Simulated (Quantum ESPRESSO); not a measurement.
# InSe: electron bands

InSe, trigonal, space group R3m (No. 160), a = 4.000 Å and c = 24.950 Å. These bands were computed with PBEsol in Quantum ESPRESSO (a plane-wave cutoff of 1415 eV). Dots are the computed points. Zero is the top of the valence band.

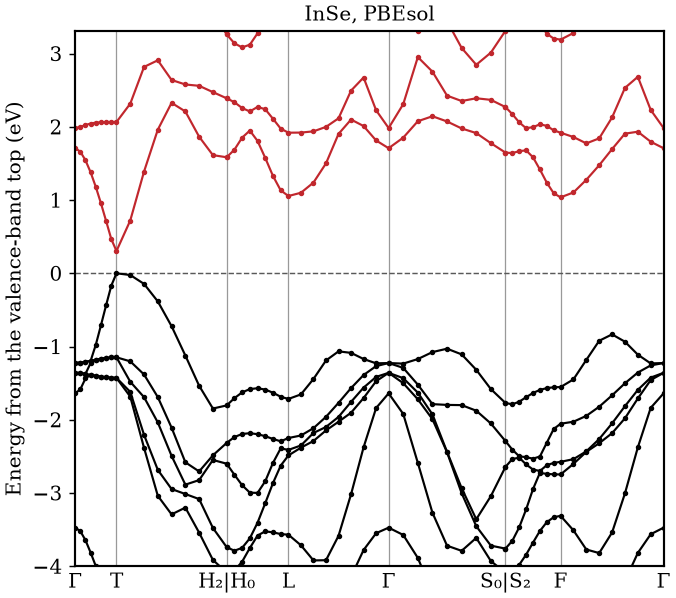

Both band edges lie at T on this path. The gap is 0.30 eV and direct on this path, to within 0.01 eV. The run leaves out spin–orbit coupling, which for In splits and shifts bands noticeably.

| point | highest filled (eV) | lowest empty (eV) | difference (eV) |
| --- | --- | --- | --- |
| Γ | −1.23 | 1.71 | 2.93 |
| T | 0.00 | 0.30 | 0.30 |
| H₂ | −1.80 | 1.58 | 3.39 |
| H₀ | −1.80 | 1.58 | 3.39 |
| L | −1.72 | 1.06 | 2.77 |
| S₀ | −1.77 | 1.65 | 3.42 |
| S₂ | −1.77 | 1.65 | 3.42 |
| F | −1.55 | 1.04 | 2.59 |

Wall times in the study that this comes from, which may hold more runs than are used here (Quantum ESPRESSO's pw.x, PBEsol, InSe, 4 atoms, cutoff 104 Ry), all on 32 MPI ranks of Arm Neoverse V2, shared host:

| run | k-mesh | wall time |
| --- | --- | --- |
| SCF | 6×6×6 | 72 s |
| bands at fixed density | – | 30 s |

Each time is that of one step. Some steps read the files of earlier runs, which need not all be listed here.

[This study's Quantum ESPRESSO runs used version 7.5.]
